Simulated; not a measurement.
# MgCd₃ in the zone of its parent lattice

MgCd₃ (space group P6₃/mmc, No. 194), a = 6.234 Å and c = 5.045 Å. Its primitive cell is four times as large as that of a simpler lattice with two atoms a cell, if the elements that take turns on its sites are counted as one. Each dot is a state; its area is the share of a small-cell state that it holds at that k. Calculated with the LDA functional (a plane-wave cutoff of 420 eV and 6 × 6 × 8 k-points). Zero is the Fermi level. Labels are those of the small cell's zone, taken as ideal.

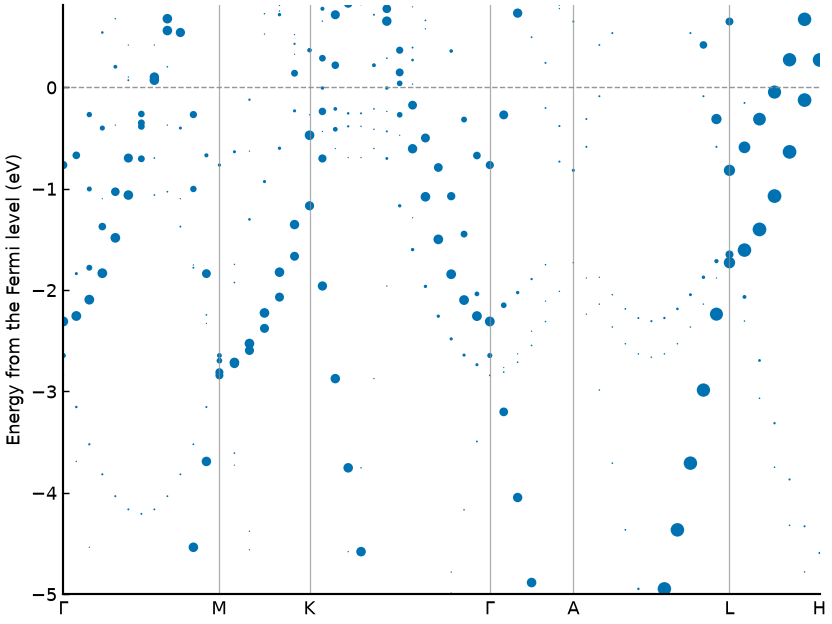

Between −5.0 eV and the Fermi level, 71 % of the weight lies in levels that hold at least 0.8 of a state (levels at one energy counted together), and 15 % in levels under half. The small cell's filled bands are therefore still easy to follow. Deeper bands aren't counted, and may be mixed less or more.

At this cell the functional itself gives a pressure of −5 GPa. Spin–orbit coupling is left out.

Run time: 24 s on 4 threads of Intel Xeon Platinum 8488C (Sapphire Rapids), shared host (SCF, states at listed k-points, bands and DOS, LDA, MgCd3, 8 atoms, k-mesh 6×6×8, cutoff 420 eV, dense mesh 12×12×10).
